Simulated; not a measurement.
# AlB (triplet): one geometry, many settings at distance B1–Al2 = 2.276 Å

What do other methods and options give for AlB (triplet) at this geometry, and how long do they take?

Computed with an electronic-structure code, Gaussian basis. Level: the settings change from run to run.

13 further runs of the same task are left out: 1 for a known fault of the program, 1 for a mislabelled method, 9 that didn't finish, 2 set aside as unsound or not needed.

### Step 1. The system

The geometry derives from a PBE0/def2-TZVP stationary point (not a proven minimum). One bond is set to the value named and the two fragments are kept rigid.

2 atoms, charge 0, spin multiplicity 3.

Atoms are counted from 1 here; the program's logs count them from 0.

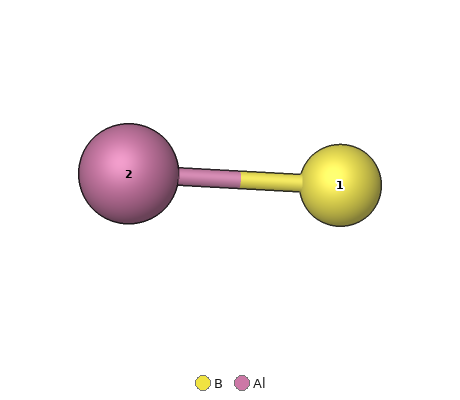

The geometry (boron yellow, aluminium pink); atoms are numbered from 1 in the order of the file.

### Step 2. CISDT/cc-pVDZ

in.yaml reads:

```yaml
crystal:
  periodic: [false, false, false]
  atoms:
    - {symbol: B, position_ang: [0.000000, 0.000000, 0.000000]}
    - {symbol: Al, position_ang: [0.000000, 0.000000, 2.276000]}
basis:
  gaussian: {orbitals: cc-pVDZ}
magnetization: {spin_polarized: false, initial_magnetization: 2}
hamiltonian: {pseudopotentials: {relativity: none}}
correlation: {active_space: {ras: {orbitals: [2, 2, 22], electrons: 6, max_holes: 3, max_particles: 3}, fixed_orbitals: true}}
scf: {lower_state_search: full}
```

On the command line:

```console
$ dft run in.yaml --threads 1 --pin off --events-out ev --progress --plain --max-ram 2393MiB
```

Log:

```text
Functional definition: HF
  name "HF"
  cite "Fock, Z. Phys. 61, 126 (1930) doi:10.1007/BF01340294"
  parent pbe
  exchange = exact_x
  correlation = 0
315 factors; integrals over basis functions are off by at most 7.3e-4 eV
mean field evaluation 1: about -7249.2160 eV, gradient 3.4e0 eV
mean field evaluation 2: about -7249.2579 eV, gradient 3.5e0 eV
mean field evaluation 4: about -7249.5944 eV, gradient 1.2e0 eV
mean field evaluation 8: about -7249.6847 eV, gradient 5.5e-1 eV
mean field evaluation 16: about -7249.6937 eV, gradient 2.9e-6 eV
mean field evaluation 32: about -7250.3506 eV, gradient 5.6e-5 eV
mean field evaluation 64: about -7249.6936 eV, gradient 5.7e-2 eV
mean field evaluation 96: about -7247.2002 eV, gradient 5.2e-1 eV
mean field evaluation 128: about -7245.1230 eV, gradient 1.5e1 eV
mean field evaluation 160: about -7249.6937 eV, gradient 1.4e-3 eV
mean field evaluation 192: about -7249.6937 eV, gradient 5.3e-3 eV
mean field evaluation 224: about -7250.3495 eV, gradient 1.6e-1 eV
mean field evaluation 256: about -7249.3860 eV, gradient 8.7e0 eV
mean field evaluation 288: about -7250.0230 eV, gradient 1.4e0 eV
mean field -7250.35062691 eV, -266.4454710746 hartree, gradient 1.2e-6 eV, S^2 2.000000; 21 other end points of the search recorded, 0 dependent functions left out
reference -7250.35062691 eV, -266.4454710746 hartree; 10, 8 occupied and 22, 24 virtual orbitals, 315 factors
state -7253.64748150 eV, -266.5666282464 hartree
Total energy: -7253.64748150 eV, -266.5666282464 hartree
```

It took 3.1 s on 1 thread of Arm Neoverse N1, shared host.

From the report: 66,220 determinants.

### Step 3. HF/cc-pVDZ

in.yaml reads:

```yaml
crystal:
  periodic: [false, false, false]
  atoms:
    - {symbol: B, position_ang: [0.000000, 0.000000, 0.000000]}
    - {symbol: Al, position_ang: [0.000000, 0.000000, 2.276000]}
basis:
  gaussian: {orbitals: cc-pVDZ}
magnetization: {spin_polarized: false, initial_magnetization: 2}
hamiltonian: {xc: hf}
output: {orbitals: {seedname: orbitals}}
```

The command is unchanged.

Log:

```text
Functional definition: HF
  name "HF"
  cite "Fock, Z. Phys. 61, 126 (1930) doi:10.1007/BF01340294"
  parent pbe
  exchange = exact_x
  correlation = 0
315 factors; integrals over basis functions are off by at most 7.3e-4 eV
mean field evaluation 1: about -7249.2160 eV, gradient 3.4e0 eV
mean field evaluation 2: about -7249.2579 eV, gradient 3.5e0 eV
mean field evaluation 4: about -7249.5944 eV, gradient 1.2e0 eV
mean field evaluation 8: about -7249.6847 eV, gradient 5.5e-1 eV
mean field evaluation 16: about -7249.7474 eV, gradient 4.2e-1 eV
mean field evaluation 32: about -7250.3506 eV, gradient 1.9e-5 eV
mean field evaluation 64: about -7249.4416 eV, gradient 4.6e0 eV
mean field evaluation 96: about -7247.1662 eV, gradient 1.1e0 eV
mean field evaluation 128: about -7250.1738 eV, gradient 1.3e0 eV
mean field evaluation 160: about -7229.9403 eV, gradient 1.8e1 eV
mean field -7250.35062691 eV, -266.4454710746 hartree, gradient 9.6e-6 eV, S^2 2.000000; 4 other end points of the search recorded, 0 dependent functions left out
reference -7250.35062691 eV, -266.4454710746 hartree; 10, 8 occupied and 22, 24 virtual orbitals, 315 factors
Total energy: -7250.35062691 eV, -266.4454710746 hartree
```

Run time: 0.57 s. Hardware: 1 thread of Arm Neoverse N1, shared host.

### Step 4. CISDT/cc-pVDZ

Edit in.yaml of step 3 so:

```diff
@@ -8,3 +8,2 @@
 magnetization: {spin_polarized: false, initial_magnetization: 2}
-hamiltonian: {xc: hf}
-output: {orbitals: {seedname: orbitals}}
+correlation: {active_space: {ras: {orbitals: [2, 2, 22], electrons: 6, max_holes: 3, max_particles: 3}, fixed_orbitals: true}}
```

Same command.

Log:

```text
Functional definition: HF
  name "HF"
  cite "Fock, Z. Phys. 61, 126 (1930) doi:10.1007/BF01340294"
  parent pbe
  exchange = exact_x
  correlation = 0
315 factors; integrals over basis functions are off by at most 7.3e-4 eV
mean field evaluation 1: about -7249.2160 eV, gradient 3.4e0 eV
mean field evaluation 2: about -7249.2579 eV, gradient 3.5e0 eV
mean field evaluation 4: about -7249.5944 eV, gradient 1.2e0 eV
mean field evaluation 8: about -7249.6847 eV, gradient 5.5e-1 eV
mean field evaluation 16: about -7249.6937 eV, gradient 2.9e-6 eV
mean field evaluation 32: about -7250.3506 eV, gradient 5.6e-5 eV
mean field evaluation 64: about -7249.6936 eV, gradient 5.7e-2 eV
mean field evaluation 96: about -7247.2002 eV, gradient 5.2e-1 eV
mean field evaluation 128: about -7245.1230 eV, gradient 1.5e1 eV
mean field evaluation 160: about -7249.6937 eV, gradient 1.4e-3 eV
mean field evaluation 192: about -7249.6937 eV, gradient 5.3e-3 eV
mean field -7250.35062691 eV, -266.4454710746 hartree, gradient 1.2e-6 eV, S^2 2.000000; 16 other end points of the search recorded, 0 dependent functions left out
reference -7250.35062691 eV, -266.4454710746 hartree; 10, 8 occupied and 22, 24 virtual orbitals, 315 factors
state -7253.64748150 eV, -266.5666282464 hartree
Total energy: -7253.64748150 eV, -266.5666282464 hartree
```

Run time: 2.9 s. Hardware: 1 thread of Arm Neoverse N1, shared host.

From the report: 66,220 determinants.

### Step 5. CCSDT on ROHF/cc-pVDZ

in.yaml reads:

```yaml
crystal:
  periodic: [false, false, false]
  atoms:
    - {symbol: B, position_ang: [0.000000, 0.000000, 0.000000]}
    - {symbol: Al, position_ang: [0.000000, 0.000000, 2.276000]}
basis:
  gaussian: {orbitals: cc-pVDZ, fitting: {mean_field: def2-universal-jkfit}}
magnetization: {spin_polarized: false, initial_magnetization: 2}
correlation: {method: ccsdt, electrons: outside_noble_gas}
output: {forces: true}
```

Same command.

Log:

```text
Functional definition: HF
  name "HF"
  cite "Fock, Z. Phys. 61, 126 (1930) doi:10.1007/BF01340294"
  parent pbe
  exchange = exact_x
  correlation = 0
203 factors; integrals over basis functions are off by at most 5.1e-2 eV
mean field evaluation 1: about -7249.2623 eV, gradient 3.5e0 eV
mean field evaluation 2: about -7249.5172 eV, gradient 2.4e0 eV
mean field evaluation 4: about -7249.6583 eV, gradient 1.2e0 eV
mean field evaluation 8: about -7249.6922 eV, gradient 1.6e-6 eV
mean field evaluation 16: about -7250.3505 eV, gradient 7.0e-7 eV
mean field evaluation 32: about -7249.6922 eV, gradient 9.8e-3 eV
mean field evaluation 64: about -7248.0901 eV, gradient 1.0e0 eV
mean field evaluation 96: about -7249.6921 eV, gradient 2.1e-2 eV
mean field evaluation 128: about -7250.3479 eV, gradient 1.9e-1 eV
mean field evaluation 160: about -7247.1028 eV, gradient 1.5e-1 eV
mean field evaluation 192: about -7246.7395 eV, gradient 2.7e-2 eV
mean field evaluation 224: about -7247.1024 eV, gradient 1.7e-3 eV
mean field evaluation 256: about -7245.9123 eV, gradient 5.9e-2 eV
mean field evaluation 288: about -7247.9297 eV, gradient 6.5e-1 eV
mean field evaluation 320: about -7247.1555 eV, gradient 1.9e0 eV
mean field evaluation 352: about -7246.6396 eV, gradient 7.0e0 eV
mean field evaluation 384: about -7247.1059 eV, gradient 4.0e0 eV
mean field evaluation 416: about -7245.9140 eV, gradient 1.4e-2 eV
mean field evaluation 448: about -7250.0674 eV, gradient 2.2e0 eV
mean field evaluation 480: about -7247.8566 eV, gradient 2.6e0 eV
mean field evaluation 512: about -7246.6569 eV, gradient 2.7e0 eV
mean field evaluation 544: about -7246.2445 eV, gradient 4.8e-1 eV
mean field evaluation 576: about -7245.9145 eV, gradient 2.1e-2 eV
mean field evaluation 608: about -7250.2449 eV, gradient 1.5e0 eV
mean field evaluation 640: about -7250.3505 eV, gradient 3.0e-4 eV
mean field evaluation 672: about -7247.1165 eV, gradient 1.0e0 eV
mean field evaluation 704: about -7247.9360 eV, gradient 2.2e-2 eV
mean field evaluation 736: about -7245.9143 eV, gradient 1.7e-2 eV
mean field evaluation 768: about -7249.6922 eV, gradient 1.6e-6 eV
mean field -7250.35047627 eV, -266.4454655387 hartree, gradient 5.7e-7 eV, S^2 2.000000; 17 other end points of the search recorded, 0 dependent functions left out
mean field evaluation 800: about -7250.4245 eV, gradient 1.1e0 eV
mean field evaluation 832: about -7250.4523 eV, gradient 2.9e-1 eV
determinant -7250.35047627 eV, -266.4454655387 hartree, with singles and doubles -7253.59410766 eV, -266.5646667938 hartree
determinant -7249.69216946 eV, -266.4212732098 hartree, with singles and doubles -7253.37357183 eV, -266.5565622517 hartree
determinant -7247.93602189 eV, -266.3567359771 hartree, with singles and doubles -7251.40606591 eV, -266.4842577426 hartree
determinant -7247.21322911 eV, -266.3301738321 hartree, with singles and doubles -7250.73208088 eV, -266.4594892497 hartree
determinant -7247.10243616 eV, -266.3261022663 hartree, with singles and doubles -7250.93141714 eV, -266.4668147220 hartree
determinant -7250.35047627 eV, -266.4454655387 hartree, with singles and doubles -7253.59390901 eV, -266.5646594936 hartree
determinant -7249.69216946 eV, -266.4212732098 hartree, with singles and doubles -7253.37430140 eV, -266.5565890628 hartree
6 core orbitals not correlated: weight in the atoms' cores, before any rotation towards them, 1.000 or more for the frozen orbitals, at most 0.000 for the correlated occupied ones
reference -7250.35047627 eV, -266.4454655387 hartree; 4, 2 occupied and 22, 24 virtual orbitals, 203 factors
second order -2.23374872 eV of doubles, -0.05122989 eV of singles
cycle   1  -2.85235223 eV  change   -5.7e-1 eV  update   9.3e-2
cycle   2  -3.26904176 eV  change   -4.2e-1 eV  update   5.2e-2
cycle   3  -3.33782286 eV  change   -6.9e-2 eV  update   3.0e-2
cycle   4  -3.39786292 eV  change   -6.0e-2 eV  update   2.1e-2
cycle   5  -3.41360203 eV  change   -1.6e-2 eV  update   1.1e-2
cycle   6  -3.41664371 eV  change   -3.0e-3 eV  update   4.9e-3
cycle   7  -3.41954496 eV  change   -2.9e-3 eV  update   2.6e-3
cycle   8  -3.42205365 eV  change   -2.5e-3 eV  update   1.3e-3
cycle   9  -3.42186748 eV  change    1.9e-4 eV  update   6.8e-4
cycle  10  -3.42153434 eV  change    3.3e-4 eV  update   3.1e-4
cycle  11  -3.42174513 eV  change   -2.1e-4 eV  update   1.6e-4
cycle  12  -3.42188009 eV  change   -1.3e-4 eV  update   9.9e-5
cycle  13  -3.42194782 eV  change   -6.8e-5 eV  update   5.5e-5
cycle  14  -3.42190453 eV  change    4.3e-5 eV  update   3.4e-5
cycle  15  -3.42187230 eV  change    3.2e-5 eV  update   1.7e-5
cycle  16  -3.42187028 eV  change    2.0e-6 eV  update   8.9e-6
cycle  17  -3.42187432 eV  change   -4.0e-6 eV  update   4.9e-6
cycle  18  -3.42187663 eV  change   -2.3e-6 eV  update   2.8e-6
cycle  19  -3.42187729 eV  change   -6.6e-7 eV  update   1.4e-6
cycle  20  -3.42187635 eV  change    9.3e-7 eV  update   6.8e-7
cycle  21  -3.42187540 eV  change    9.6e-7 eV  update   3.3e-7
cycle  22  -3.42187540 eV  change   -3.4e-9 eV  update   1.6e-7
the calculation of the forces begins
Total energy: -7253.77235167 eV, -266.5712171402 hartree
Atom 0 at     0.000000     0.000000     0.000000 Å, force     0.000000     0.000000     0.124980 eV/Å
Atom 1 at     0.000000     0.000000     2.276000 Å, force    -0.000000    -0.000000    -0.124980 eV/Å
Dipole moment:    -0.000000     0.000000     0.245324 e Å
```

Run time: 14 s. Hardware: 1 thread of Arm Neoverse N1, shared host.

From the report: correlation -3.4219 eV; T1 0.068; largest double amplitude 0.14.

### Step 6. CCSD on UHF/def2-TZVP

in.yaml reads:

```yaml
crystal:
  periodic: [false, false, false]
  atoms:
    - {symbol: B, position_ang: [0.000000, 0.000000, 0.000000]}
    - {symbol: Al, position_ang: [0.000000, 0.000000, 2.276000]}
basis:
  gaussian: {orbitals: def2-TZVP}
magnetization: {spin_polarized: true, initial_magnetization: 2}
correlation: {method: ccsd, electrons: outside_noble_gas}
output: {forces: true}
```

The command is unchanged.

Log:

```text
Functional definition: HF
  name "HF"
  cite "Fock, Z. Phys. 61, 126 (1930) doi:10.1007/BF01340294"
  parent pbe
  exchange = exact_x
  correlation = 0
426 factors; integrals over basis functions are off by at most 1.2e-3 eV
mean field evaluation 1: about -7249.4051 eV, gradient 4.8e0 eV
mean field evaluation 2: about -7249.4092 eV, gradient 4.8e0 eV
mean field evaluation 4: about -7249.8423 eV, gradient 1.4e0 eV
mean field evaluation 8: about -7250.0094 eV, gradient 7.1e-1 eV
mean field evaluation 16: about -7250.2079 eV, gradient 4.9e-5 eV
mean field evaluation 32: about -7250.6176 eV, gradient 4.7e-6 eV
mean field evaluation 64: about -7249.7903 eV, gradient 5.8e-1 eV
mean field evaluation 96: about -7250.2079 eV, gradient 3.0e-6 eV
mean field evaluation 128: about -7249.0480 eV, gradient 5.9e0 eV
mean field evaluation 160: about -7250.6104 eV, gradient 2.1e-1 eV
mean field evaluation 192: about -7250.5962 eV, gradient 3.0e-6 eV
mean field evaluation 224: about -7250.5961 eV, gradient 1.6e-2 eV
mean field evaluation 256: about -7247.6927 eV, gradient 4.4e0 eV
mean field evaluation 288: about -7248.5240 eV, gradient 3.9e0 eV
mean field evaluation 320: about -7248.5090 eV, gradient 8.8e-2 eV
mean field evaluation 352: about -7247.4463 eV, gradient 1.4e-1 eV
mean field evaluation 384: about -7248.0811 eV, gradient 4.4e-2 eV
mean field evaluation 416: about -7250.5171 eV, gradient 8.0e-1 eV
mean field evaluation 448: about -7248.2715 eV, gradient 8.5e-1 eV
mean field evaluation 480: about -7248.2530 eV, gradient 6.1e-4 eV
mean field evaluation 512: about -7247.4512 eV, gradient 3.1e-3 eV
mean field evaluation 544: about -7247.4718 eV, gradient 1.8e-1 eV
mean field evaluation 576: about -7247.0191 eV, gradient 4.5e-1 eV
mean field evaluation 608: about -7247.0056 eV, gradient 1.5e-3 eV
mean field evaluation 640: about -7250.6049 eV, gradient 9.0e-2 eV
mean field evaluation 672: about -7250.5871 eV, gradient 9.3e-1 eV
mean field evaluation 704: about -7246.3974 eV, gradient 8.0e0 eV
mean field evaluation 736: about -7247.4512 eV, gradient 3.2e-3 eV
mean field evaluation 768: about -7249.9213 eV, gradient 2.0e0 eV
mean field evaluation 800: about -7246.6544 eV, gradient 2.9e0 eV
mean field evaluation 832: about -7247.1032 eV, gradient 1.7e0 eV
mean field evaluation 864: about -7249.0369 eV, gradient 5.0e0 eV
mean field evaluation 896: about -7250.2078 eV, gradient 1.5e-2 eV
mean field evaluation 928: about -7248.4545 eV, gradient 6.9e-1 eV
mean field evaluation 960: about -7248.3983 eV, gradient 2.7e-1 eV
mean field evaluation 992: about -7247.4291 eV, gradient 5.5e-1 eV
mean field evaluation 1024: about -7248.0815 eV, gradient 3.3e-3 eV
mean field evaluation 1056: about -7248.2792 eV, gradient 5.1e-4 eV
mean field -7250.61759797 eV, -266.4552820804 hartree, gradient 3.0e-6 eV, S^2 2.217632; 23 other end points of the search recorded, 0 dependent functions left out
determinant -7250.61759797 eV, -266.4552820804 hartree, with singles and doubles -7254.12834731 eV, -266.5842997387 hartree
determinant -7250.59615699 eV, -266.4544941389 hartree, with singles and doubles -7254.16813378 eV, -266.5857618647 hartree
determinant -7250.20785133 eV, -266.4402241690 hartree, with singles and doubles -7253.80827418 eV, -266.5725372681 hartree
determinant -7248.51012940 eV, -266.3778340388 hartree, with singles and doubles -7251.69603414 eV, -266.4949138786 hartree
determinant -7248.40043335 eV, -266.3738027835 hartree, with singles and doubles -7251.80967672 eV, -266.4990901663 hartree
determinant -7248.27923120 eV, -266.3693486865 hartree, with singles and doubles -7251.95802875 eV, -266.5045420030 hartree
determinant -7248.25301268 eV, -266.3683851735 hartree, with singles and doubles -7251.76020087 eV, -266.4972719624 hartree
determinant -7248.08145955 eV, -266.3620807123 hartree, with singles and doubles -7251.17709576 eV, -266.4758432449 hartree
determinant -7247.47264313 eV, -266.3397071215 hartree, with singles and doubles -7251.30239182 eV, -266.4804477902 hartree
determinant -7247.47097481 eV, -266.3396458120 hartree, with singles and doubles -7251.44018916 eV, -266.4855117491 hartree
determinant -7247.45119877 eV, -266.3389190560 hartree, with singles and doubles -7251.53069751 eV, -266.4888378695 hartree
determinant -7247.23730898 eV, -266.3310587513 hartree, with singles and doubles -7251.23239517 eV, -266.4778754606 hartree
determinant -7250.61759797 eV, -266.4552820804 hartree, with singles and doubles -7254.08395142 eV, -266.5826682199 hartree
determinant -7250.59615699 eV, -266.4544941389 hartree, with singles and doubles -7254.09291789 eV, -266.5829977316 hartree
determinant -7250.20785133 eV, -266.4402241690 hartree, with singles and doubles -7253.79227077 eV, -266.5719491539 hartree
6 core orbitals not correlated: weight in the atoms' cores, before any rotation towards them, 1.000 or more for the frozen orbitals, at most 0.000 for the correlated occupied ones
reference -7250.59615699 eV, -266.4544941389 hartree; 4, 2 occupied and 58, 60 virtual orbitals, 426 factors
second order -2.62444417 eV of doubles, -0.00000000 eV of singles
cycle   1  -3.49676098 eV  change   -9.0e-8 eV  update   4.2e-6
cycle   2  -3.49675953 eV  change    1.5e-6 eV  update   2.8e-6
cycle   3  -3.49675889 eV  change    6.3e-7 eV  update   1.4e-6
cycle   4  -3.49675862 eV  change    2.7e-7 eV  update   8.3e-7
cycle   5  -3.49675857 eV  change    4.7e-8 eV  update   6.1e-7
the calculation of the forces begins
Total energy: -7254.09291557 eV, -266.5829976464 hartree
Atom 0 at     0.000000     0.000000     0.000000 Å, force     0.000000     0.000000     0.356558 eV/Å
Atom 1 at     0.000000     0.000000     2.276000 Å, force    -0.000000    -0.000000    -0.356558 eV/Å
Dipole moment:    -0.000004    -0.000000     0.289467 e Å
```

Wall time 28 s (1 thread of Arm Neoverse N1, shared host); peak memory 0.25 GiB.

From the report: ⟨S²⟩ of the determinant 2.019 (pure triplet: 2.00); correlation -3.4968 eV; T1 0.046; largest double amplitude 0.09.

### Step 7. All runs side by side

Where basis and cores are those of an earlier FCI/cc-pVDZ run (-7253.7810 eV), and the state is the same kind, the miss against it is given.

```
                level         correlated  functions  energy (eV)  from FCI (meV)    time
        CISDT/cc-pVDZ  outside noble gas         32   -7253.6475                   3.1 s
           HF/cc-pVDZ                            32   -7250.3506          3430.3  0.57 s
        CISDT/cc-pVDZ  outside noble gas         32   -7253.6475           133.5   2.9 s
CCSDT on ROHF/cc-pVDZ  outside noble gas         32   -7253.7724             8.6    14 s
CCSD on UHF/def2-TZVP  outside noble gas         68   -7254.0929                    28 s
```

### Step 8. Outcome

| quantity | value |
| --- | --- |
| runs | 5 |
| quickest | HF/cc-pVDZ, 0.57 s |
| slowest | CCSD on UHF/def2-TZVP, 28 s |

In words: Total energies in different bases, with other cores or another treatment of relativity can't be set against each other. CCSD on UHF/def2-TZVP took 48 times as long as HF/cc-pVDZ; the jobs differ in more than the method. Among the correlated runs with a miss given, it spans +9 to +133 meV. Hartree-Fock, CASSCF and CASCI lack dynamic correlation by design.
